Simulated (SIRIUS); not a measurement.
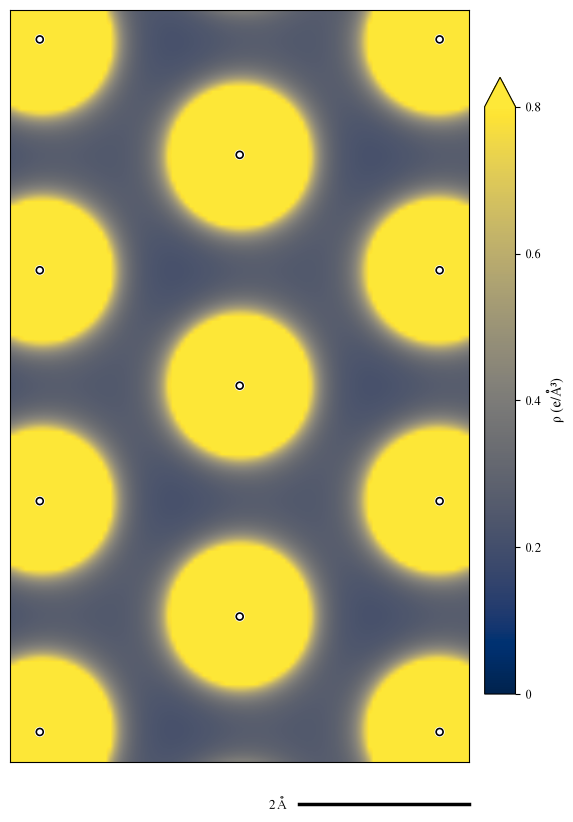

*Cr. Total electron density on the (001) plane of the conventional cell. Circles mark the nuclei in the plane (Cr).*

Space group C2/m; spin-polarised.

Computed with Kohn-Sham DFT of a periodic cell, PBEsol, all-electron FP-LAPW (SIRIUS).

Input

```
{
  "control": {
    "processing_unit": "cpu",
    "std_evp_solver_name": "lapack",
    "gen_evp_solver_name": "lapack",
    "verbosity": 2,
    "print_forces": true,
    "ortho_rf": true,
    "use_second_variation": true,
    "rmt_max": 3.0,
    "num_bands_to_print": 24,
    "save_wf": true
  },
  "parameters": {
    "electronic_structure_method": "full_potential_lapwlo",
    "xc_functionals": ["XC_GGA_X_PBE_SOL", "XC_GGA_C_PBE_SOL"],
    "core_relativity": "dirac",
    "valence_relativity": "iora",
    "num_fv_states": 29,
    "smearing": "fermi_dirac",
    "smearing_width": 0.0018374661,
    "pw_cutoff": 20,
    "gk_cutoff": 3.67,
    "lmax_apw": 10,
    "lmax_rho": 8,
    "lmax_pot": 8,
    "num_mag_dims": 1,
    "auto_rmt": 0,
    "ngridk": [11, 11, 6],
    "shiftk": [0, 0, 0],
    "num_dft_iter": 80,
    "energy_tol": 1e-07,
    "density_tol": 1e-05,
    "use_symmetry": true
  },
  "settings": {"tol_ne": 1e-10},
  "iterative_solver": {"type": "exact"},
  "mixer": {"type": "anderson", "beta": 0.4, "max_history": 8},
  "unit_cell": {
    "lattice_vectors": [[5.1287167022, 0.0, 0.0], [-2.5643583511, 4.441598953, 0.0], [0.0, 0.0, 8.3336922096]],
    "atom_types": ["Cr"],
    "atom_files": {"Cr": "Cr.json"},
    "atoms": {"Cr": [[0.677919, 0.334011, 0.744099, 0.0, 0.0, 3.0], [0.330266, 0.660154, 0.254631, 0.0, 0.0, 3.0]]}
  }
}
```

Launched as:

```sh
OMP_NUM_THREADS=1 sirius.scf --input=sirius_start.json --output=start.json
OMP_NUM_THREADS=1 sirius.scf --input=sirius.json --output=output.json --task=1
```

Below, planes, directions and counts refer to the conventional cell (a = 4.70 Å, b = 2.71 Å, c = 4.41 Å, α = 90.00°, β = 90.00°, γ = 90.00°).

Question: Read the bonding off the picture.

Answer:
- Atoms in the plane: Cr.
- Cr–Cr (2.71 Å): ρ is about 0.26 e/Å³ halfway.
- Between the atoms the lowest density in this plane is 0.22 e/Å³.

The PBEsol single point behind this (2 atoms in its input) needed 8.1 min of wall time on one thread of Arm Neoverse V1. The host was shared with other jobs.
